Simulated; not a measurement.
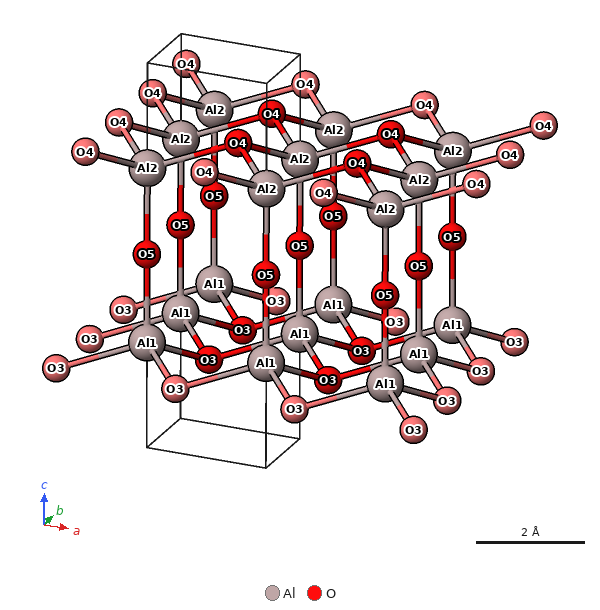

The input geometry (ball-and-stick view of the cell of the calculation, repeated 2 × 2 × 1, seen slightly off an axis; neighbours outside the cell are drawn fainter; atoms are numbered from 1 in the order of the input). Near neighbours in the crystal (not all of them lie inside the picture): Al has 4 O at 1.62 to 1.82 Å; O has 3 Al at 1.80 to 1.82 Å; O has 2 Al at 1.62 to 1.67 Å.

## Run report: Al2O3, geometry relaxation (part 1 of 2)

System: Al2O3 (P1, 5 atoms in the cell).
Method: DFT LDA, scalar-relativistic, plane waves, PAW, no spin polarisation.

The structure derives from a Materials Project entry. It belongs to a series of runs on one base structure; here: cell sheared at random, sigma 0.01, atoms nudged by 0.01 A; relaxed back. Figures and captions count atoms from 1; the log counts them from 0 in places.

**The input**
```yaml
crystal:
  lattice:
    - [2.9957098944, -0.0013001591, -0.0079911964]
    - [-1.498980918, 2.5702489783, 0.0118660425]
    - [-0.0198384307, 0.0225613005, 7.2616920331]
  atoms:
    - { symbol: Al, position: [0.000618701, -0.0026100766, 0.2733424764] }
    - { symbol: Al, position: [-0.0005516533, 0.0048673601, 0.725968404] }
    - { symbol: O, position: [0.3325445145, 0.6682343766, 0.1957498861] }
    - { symbol: O, position: [0.6687928676, 0.332652465, 0.8022938837] }
    - { symbol: O, position: [-0.0014044297, -0.0031441252, 0.5026453499] }
basis:
  ecutwfc: 420
kpoints:
  mp_grid: { grid: [12, 12, 4] }
hamiltonian:
  xc: lda
scf:
  occupations: { method: gaussian, width: 0.05 }
output:
  forces: true
  stress: true
  eigenvalues: true
  write_density: true
  write_potential: true
  elf: true
  volumetric_format: npy
relax:
  adjacent_minimum: "off"
  f_tol: 0.01
  max_steps: 80
  cell: { stress_tol: 0.1 }
```

Command:
```bash
dft run input.yaml --threads 1 --pin off --max-ram 2560MiB --backend cpu --events-out ev --progress --plain --runs-dir out
```

**Output**
```
Engine: dft, x86_64-unknown-linux-gnu
Pseudopotentials: kind: paw
Pseudopotential: Al, paw, valence charge 3, recommended cutoff 420 eV (normal), Al.paw
Pseudopotential: O, paw, valence charge 6, recommended cutoff 420 eV (normal), O.paw
Functional definition: SPW92
  exchange = slater_x
  correlation = pw_c
Crystal: 5 atoms, lattice volume = 55.898 Å³
Basis set: ecut = 420 eV, 1057 PW (Γ)
Bands: 17, of which v1, the nominal top of the filled ones, is band 12 counted from 1 (11 counted from 0)
Symmetry: 1 space group operations
Space group: P1 (ITA 1), of the structure as read, at distance tolerance 3.8e-5 Å
k-points: 292 of 576 (time reversal used)
Non-local potential: Al, projectors of the file, l = 0: 2, l = 1: 2, l = 2: 1
Non-local potential: O, projectors of the file, l = 0: 2, l = 1: 2, l = 2: 1
PAW form: soft (Blöchl's): semilocal exchange-correlation on the pseudo side does not see the compensation charge
PAW frozen core: Al, regenerated for the run's functional, and the local potential with it (the file was generated under x = pbe(κ = 0.804, μ = 0.2195149727645171), c = pbe(β = 0.06672455060314922))
PAW frozen core: O, regenerated for the run's functional, and the local potential with it (the file was generated under x = pbe(κ = 0.804, μ = 0.2195149727645171), c = pbe(β = 0.06672455060314922))
PAW one-centre angular grid: Al, 110 points (default); XC on 64 Gauss nodes
PAW one-centre angular grid: O, 110 points (default); XC on 64 Gauss nodes
Initial density: superposition of atomic densities (neutral atoms: chi_scale 0, normalization atom), corrected by the library's trained network
Initial wavefunctions: pseudopotential atomic-orbital guess
Functional: x = slater, c = lda
SCF iter   1: F=—  HF=-2698.177326 eV  |F-HF|=—  |Δ(HF+E_count)|=         —  Δρ=1.62e-2  dr2=1.40e-1  ethr=1.77e-3  ⟨swp⟩=5.9  Hψ=29165  notcnv=0
preconditioner: auto → none  [insulator: Δε(μ)=2.475 eV  Ē_g=15.085 eV  σ=0.050 eV  W_gap=1.00  n_scr=4 (ndim 8)  ℏωp=24.3 eV  f_vac=0.013  D(μ)=0.00/eV (n_scr^D=0)  ε∞_Penn≈3.6]
SCF iter   2: F=—  HF=-2698.144228 eV  |F-HF|=—  |Δ(HF+E_count)|=   3.31e-2  Δρ=9.25e-3  dr2=2.64e-2  ethr=5.82e-4  ⟨swp⟩=2.5  Hψ=11391  notcnv=0  defer=292
SCF iter   3: F=—  HF=-2698.135899 eV  |F-HF|=—  |Δ(HF+E_count)|=   8.33e-3  Δρ=1.78e-3  dr2=7.96e-4  ethr=1.10e-4  ⟨swp⟩=2.0  Hψ=8534  notcnv=0  defer=292
SCF iter   4: F=—  HF=-2698.135582 eV  |F-HF|=—  |Δ(HF+E_count)|=   3.17e-4  Δρ=3.12e-4  dr2=4.44e-5  ethr=3.32e-6  ⟨swp⟩=2.0  Hψ=8158  notcnv=0  defer=292
SCF iter   5: F=—  HF=-2698.135566 eV  |F-HF|=—  |Δ(HF+E_count)|=   1.58e-5  Δρ=3.66e-5  dr2=7.46e-7  ethr=1.85e-7  ⟨swp⟩=2.0  Hψ=7539  notcnv=0  defer=292
SCF iter   6: F=-2698.135566 eV  HF=-2698.135566 eV  |F-HF|=2.17e-8  |Δ(HF+E_count)|=   1.47e-7  Δρ=1.20e-5  dr2=4.67e-8  ethr=4.17e-10  ⟨swp⟩=12.4  Hψ=36471  notcnv=0
SCF 1 converged in 6 iterations: F = -2698.135566 eV  dr2 = 4.67e-8
  greatest PAW one-centre occupation: 0.860 electrons in one spin orbital (limit 2), on the O atom at site 4 (counted from 0), in its partial waves of l = 0
relax step   1: F+E_penalty+E_count = -2698.13556601 eV  Δ(F+E_penalty+E_count) = +0.000e0 eV  max|allowed force component| = 1.498e0 eV/Å  Δτ_max = 0.0000 Å  P = +0.911 GPa  Ω = 55.898 Å³  (6 SCF iters, dr2 threshold 1.00e-7 eV, accepted)
Crystal: 5 atoms, lattice volume = 55.657 Å³
Initial density: handed on by an earlier stage of this run
Initial wavefunctions: those handed on with the density
iter 1 solved again at ethr=2.21e-5 eV; its pass at ethr=3.10e-3 eV (dr2=5.31e-3 eV) is discarded
SCF iter   1: F=—  HF=-2698.167702 eV  |F-HF|=—  |Δ(HF+E_count)|=         —  Δρ=2.87e-3  dr2=5.24e-3  ethr=2.21e-5  ⟨swp⟩=1.0  Hψ=30304  notcnv=0
preconditioner: auto → none  [insulator: Δε(μ)=2.484 eV  Ē_g=15.244 eV  σ=0.050 eV  W_gap=1.00  n_scr=4 (ndim 8)  ℏωp=24.4 eV  f_vac=0.008  D(μ)=0.00/eV (n_scr^D=0)  ε∞_Penn≈3.6]
SCF iter   2: F=—  HF=-2698.166105 eV  |F-HF|=—  |Δ(HF+E_count)|=   1.60e-3  Δρ=9.48e-4  dr2=3.25e-4  ethr=2.19e-5  ⟨swp⟩=2.0  Hψ=6860  notcnv=0
SCF iter   3: F=—  HF=-2698.166010 eV  |F-HF|=—  |Δ(HF+E_count)|=   9.49e-5  Δρ=3.01e-4  dr2=2.89e-5  ethr=1.35e-6  ⟨swp⟩=2.5  Hψ=7709  notcnv=0
SCF iter   4: F=—  HF=-2698.166001 eV  |F-HF|=—  |Δ(HF+E_count)|=   9.07e-6  Δρ=7.31e-5  dr2=2.07e-6  ethr=1.20e-7  ⟨swp⟩=2.1  Hψ=7550  notcnv=0
iter 5 did not close the SCF: its close was put off for the readings that it lacked (scf_convergence_deferred on its scf_iter line)
SCF iter   5: F=-2698.166001 eV  HF=-2698.166001 eV  |F-HF|=3.96e-8  |Δ(HF+E_count)|=   5.60e-7  Δρ=1.20e-5  dr2=6.30e-8  ethr=8.64e-9  ⟨swp⟩=2.6  Hψ=8629  notcnv=0
SCF iter   6: F=-2698.166001 eV  HF=-2698.166001 eV  |F-HF|=3.48e-9  |Δ(HF+E_count)|=   2.16e-8  Δρ=2.65e-6  dr2=4.21e-9  ethr=2.62e-10  ⟨swp⟩=5.5  Hψ=29643  notcnv=0
SCF 2 converged in 6 iterations: F = -2698.166001 eV  dr2 = 4.21e-9
  greatest PAW one-centre occupation: 0.859 electrons in one spin orbital (limit 2), on the O atom at site 4 (counted from 0), in its partial waves of l = 0
relax step   2: F+E_penalty+E_count = -2698.16600061 eV  Δ(F+E_penalty+E_count) = -3.043e-2 eV  max|allowed force component| = 7.939e-1 eV/Å  Δτ_max = 0.0208 Å  P = +0.647 GPa  Ω = 55.657 Å³  energy of the carried Pulay correction = +1.305e-3 eV  (6 SCF iters, dr2 threshold 5.00e-7 eV, accepted)
Crystal: 5 atoms, lattice volume = 55.826 Å³
iter 1 solved again at ethr=2.44e-5 eV; its pass at ethr=3.10e-3 eV (dr2=5.85e-3 eV) is discarded
SCF iter   1: F=—  HF=-2698.175399 eV  |F-HF|=—  |Δ(HF+E_count)|=         —  Δρ=3.25e-3  dr2=6.05e-3  ethr=2.44e-5  ⟨swp⟩=2.3  Hψ=29281  notcnv=0
preconditioner: auto → none  [insulator: Δε(μ)=2.383 eV  Ē_g=15.213 eV  σ=0.050 eV  W_gap=1.00  n_scr=4 (ndim 8)  ℏωp=24.3 eV  f_vac=0.009  D(μ)=0.00/eV (n_scr^D=0)  ε∞_Penn≈3.6]
SCF iter   2: F=—  HF=-2698.173453 eV  |F-HF|=—  |Δ(HF+E_count)|=   1.95e-3  Δρ=9.17e-4  dr2=3.04e-4  ethr=2.44e-5  ⟨swp⟩=2.0  Hψ=7973  notcnv=0
SCF iter   3: F=—  HF=-2698.173355 eV  |F-HF|=—  |Δ(HF+E_count)|=   9.82e-5  Δρ=3.17e-4  dr2=3.79e-5  ethr=1.27e-6  ⟨swp⟩=2.8  Hψ=8348  notcnv=0
SCF iter   4: F=—  HF=-2698.173342 eV  |F-HF|=—  |Δ(HF+E_count)|=   1.29e-5  Δρ=6.20e-5  dr2=1.84e-6  ethr=1.58e-7  ⟨swp⟩=2.5  Hψ=7438  notcnv=0
iter 5 did not close the SCF: its close was put off for the readings that it lacked (scf_convergence_deferred on its scf_iter line)
SCF iter   5: F=-2698.173342 eV  HF=-2698.173342 eV  |F-HF|=7.09e-8  |Δ(HF+E_count)|=   5.35e-7  Δρ=1.44e-5  dr2=1.00e-7  ethr=7.65e-9  ⟨swp⟩=2.4  Hψ=7526  notcnv=0
SCF iter   6: F=-2698.173342 eV  HF=-2698.173342 eV  |F-HF|=1.13e-8  |Δ(HF+E_count)|=   2.97e-8  Δρ=5.01e-6  dr2=1.43e-8  ethr=4.18e-10  ⟨swp⟩=6.4  Hψ=30553  notcnv=0
SCF 3 converged in 6 iterations: F = -2698.173342 eV  dr2 = 1.43e-8
  greatest PAW one-centre occupation: 0.858 electrons in one spin orbital (limit 2), on the O atom at site 4 (counted from 0), in its partial waves of l = 0
relax step   3: F+E_penalty+E_count = -2698.17334177 eV  Δ(F+E_penalty+E_count) = -7.341e-3 eV  max|allowed force component| = 1.902e-1 eV/Å  Δτ_max = 0.0130 Å  P = -0.422 GPa  Ω = 55.826 Å³  energy of the carried Pulay correction = +3.904e-4 eV  (6 SCF iters, dr2 threshold 5.00e-7 eV, accepted)
Crystal: 5 atoms, lattice volume = 55.792 Å³
iter 1 solved again at ethr=1.15e-6 eV; its pass at ethr=3.10e-3 eV (dr2=2.75e-4 eV) is discarded
SCF iter   1: F=—  HF=-2698.174388 eV  |F-HF|=—  |Δ(HF+E_count)|=         —  Δρ=9.11e-4  dr2=2.95e-4  ethr=1.15e-6  ⟨swp⟩=2.6  Hψ=28747  notcnv=0
preconditioner: auto → none  [insulator: Δε(μ)=2.495 eV  Ē_g=15.249 eV  σ=0.050 eV  W_gap=1.00  n_scr=4 (ndim 8)  ℏωp=24.4 eV  f_vac=0.009  D(μ)=0.00/eV (n_scr^D=0)  ε∞_Penn≈3.6]
SCF iter   2: F=—  HF=-2698.174299 eV  |F-HF|=—  |Δ(HF+E_count)|=   8.90e-5  Δρ=3.15e-4  dr2=2.48e-5  ethr=1.15e-6  ⟨swp⟩=2.0  Hψ=7884  notcnv=0
SCF iter   3: F=—  HF=-2698.174292 eV  |F-HF|=—  |Δ(HF+E_count)|=   6.31e-6  Δρ=1.20e-4  dr2=3.69e-6  ethr=1.03e-7  ⟨swp⟩=2.0  Hψ=7817  notcnv=0
iter 4 did not close the SCF: its close was put off for the readings that it lacked (scf_convergence_deferred on its scf_iter line)
SCF iter   4: F=-2698.174292 eV  HF=-2698.174292 eV  |F-HF|=2.30e-8  |Δ(HF+E_count)|=   7.86e-7  Δρ=1.30e-5  dr2=5.96e-8  ethr=1.54e-8  ⟨swp⟩=2.8  Hψ=7869  notcnv=0
iter 5 did not close the SCF: its close was put off for the readings that it lacked (scf_convergence_deferred on its scf_iter line)
SCF iter   5: F=-2698.174292 eV  HF=-2698.174292 eV  |F-HF|=7.15e-10  |Δ(HF+E_count)|=   8.16e-9  Δρ=2.39e-6  dr2=2.06e-9  ethr=2.48e-10  ⟨swp⟩=2.5  Hψ=8363  notcnv=0
SCF iter   6: F=-2698.174292 eV  HF=-2698.174292 eV  |F-HF|=2.82e-11  |Δ(HF+E_count)|=  2.33e-10  Δρ=3.82e-7  dr2=4.43e-11  ethr=8.59e-12  ⟨swp⟩=4.4  Hψ=24588  notcnv=0
SCF 4 converged in 6 iterations: F = -2698.174292 eV  dr2 = 4.43e-11
relax step   4: F+E_penalty+E_count = -2698.17429160 eV  Δ(F+E_penalty+E_count) = -9.498e-4 eV  max|allowed force component| = 1.658e-2 eV/Å  Δτ_max = 0.0055 Å  P = +0.015 GPa  Ω = 55.792 Å³  energy of the carried Pulay correction = +5.734e-4 eV  (6 SCF iters, dr2 threshold 5.00e-7 eV, accepted)
Crystal: 5 atoms, lattice volume = 55.757 Å³
iter 1 solved again at ethr=8.59e-8 eV; its pass at ethr=3.10e-3 eV (dr2=2.06e-5 eV) is discarded
SCF iter   1: F=—  HF=-2698.174506 eV  |F-HF|=—  |Δ(HF+E_count)|=         —  Δρ=2.44e-4  dr2=2.04e-5  ethr=8.59e-8  ⟨swp⟩=2.1  Hψ=28435  notcnv=0
preconditioner: auto → none  [insulator: Δε(μ)=2.498 eV  Ē_g=15.249 eV  σ=0.050 eV  W_gap=1.00  n_scr=4 (ndim 8)  ℏωp=24.4 eV  f_vac=0.008  D(μ)=0.00/eV (n_scr^D=0)  ε∞_Penn≈3.6]
SCF iter   2: F=—  HF=-2698.174502 eV  |F-HF|=—  |Δ(HF+E_count)|=   4.34e-6  Δρ=1.12e-4  dr2=2.87e-6  ethr=8.50e-8  ⟨swp⟩=2.7  Hψ=7869  notcnv=0
SCF iter   3: F=—  HF=-2698.174501 eV  |F-HF|=—  |Δ(HF+E_count)|=   7.70e-7  Δρ=3.24e-5  dr2=2.85e-7  ethr=1.20e-8  ⟨swp⟩=2.3  Hψ=7866  notcnv=0
iter 4 did not close the SCF: its close was put off for the readings that it lacked (scf_convergence_deferred on its scf_iter line)
SCF iter   4: F=-2698.174501 eV  HF=-2698.174501 eV  |F-HF|=1.31e-9  |Δ(HF+E_count)|=   4.35e-8  Δρ=5.77e-6  dr2=7.51e-9  ethr=1.19e-9  ⟨swp⟩=2.1  Hψ=7317  notcnv=0
iter 5 did not close the SCF: its close was put off for the readings that it lacked (scf_convergence_deferred on its scf_iter line)
SCF iter   5: F=-2698.174501 eV  HF=-2698.174501 eV  |F-HF|=4.55e-12  |Δ(HF+E_count)|=  4.80e-10  Δρ=1.01e-6  dr2=1.91e-10  ethr=3.13e-11  ⟨swp⟩=2.5  Hψ=7769  notcnv=0
SCF iter   6: F=-2698.174501 eV  HF=-2698.174501 eV  |F-HF|=6.82e-12  |Δ(HF+E_count)|=  1.96e-11  Δρ=1.47e-7  dr2=1.16e-11  ethr=1.00e-12  ⟨swp⟩=4.0  Hψ=24255  notcnv=0
SCF 5 converged in 6 iterations: F = -2698.174501 eV  dr2 = 1.16e-11
relax step   5: F+E_penalty+E_count = -2698.17450118 eV  Δ(F+E_penalty+E_count) = -2.096e-4 eV  max|allowed force component| = 8.108e-3 eV/Å  Δτ_max = 0.0022 Å  P = +0.007 GPa  Ω = 55.757 Å³  energy of the carried Pulay correction = +7.645e-4 eV  (6 SCF iters, accepted)
Initial wavefunctions: pseudopotential atomic-orbital guess (no wavefunctions were taken with the density)
iter 1 solved again at ethr=1.02e-7 eV; its pass at ethr=3.10e-3 eV (dr2=2.46e-5 eV) is discarded
SCF iter   1: F=—  HF=-2698.173985 eV  |F-HF|=—  |Δ(HF+E_count)|=         —  Δρ=1.40e-4  dr2=1.03e-6  ethr=1.02e-7  ⟨swp⟩=3.1  Hψ=43112  notcnv=0
preconditioner: auto → none  [insulator: Δε(μ)=2.497 eV  Ē_g=15.249 eV  σ=0.050 eV  W_gap=1.00  n_scr=4 (ndim 8)  ℏωp=24.4 eV  f_vac=0.009  D(μ)=0.00/eV (n_scr^D=0)  ε∞_Penn≈3.6]
SCF iter   2: F=—  HF=-2698.173988 eV  |F-HF|=—  |Δ(HF+E_count)|=   3.27e-6  Δρ=6.81e-5  dr2=2.28e-7  ethr=4.29e-9  ⟨swp⟩=1.0  Hψ=5002  notcnv=0
SCF iter   3: F=—  HF=-2698.173989 eV  |F-HF|=—  |Δ(HF+E_count)|=   9.52e-7  Δρ=5.22e-6  dr2=8.55e-9  ethr=9.52e-10  ⟨swp⟩=2.3  Hψ=8296  notcnv=0
iter 4 did not close the SCF: its close was put off for the readings that it lacked (scf_convergence_deferred on its scf_iter line)
SCF iter   4: F=-2698.173989 eV  HF=-2698.173989 eV  |F-HF|=2.14e-10  |Δ(HF+E_count)|=  7.43e-10  Δρ=1.31e-6  dr2=1.86e-10  ethr=3.56e-11  ⟨swp⟩=2.0  Hψ=7884  notcnv=0
iter 5 did not close the SCF: its close was put off for the readings that it lacked (scf_convergence_deferred on its scf_iter line)
SCF iter   5: F=-2698.173989 eV  HF=-2698.173989 eV  |F-HF|=7.28e-12  |Δ(HF+E_count)|=  2.48e-10  Δρ=1.89e-7  dr2=1.49e-11  ethr=1.00e-12  ⟨swp⟩=2.6  Hψ=8829  notcnv=0
SCF iter   6: F=-2698.173989 eV  HF=-2698.173989 eV  |F-HF|=9.09e-13  |Δ(HF+E_count)|=    0.00e0  Δρ=1.63e-8  dr2=1.08e-13  ethr=1.00e-12  ⟨swp⟩=4.0  Hψ=20546  notcnv=0
SCF 6 converged in 6 iterations: F = -2698.173989 eV  dr2 = 1.08e-13
relax step   6: F+E_penalty+E_count = -2698.17398912 eV  Δ(F+E_penalty+E_count) = +5.121e-4 eV  max|allowed force component| = 8.058e-3 eV/Å  Δτ_max = 0.0000 Å  P = -0.015 GPa  Ω = 55.757 Å³  stress off target by 9.90e-2 GPa  SCF on the basis re-selected at this cell (its energy is not comparable with the rows above)  (6 SCF iters)
```

Run time: the LDA cell relaxation behind this (5 atoms in its input) took 5.7 min (wall time) on one thread of Intel Xeon at 2.5 GHz (Skylake/Cascade Lake), with a peak memory of 0.6 GiB. The host was shared, so the time is rough. The program was a development build.
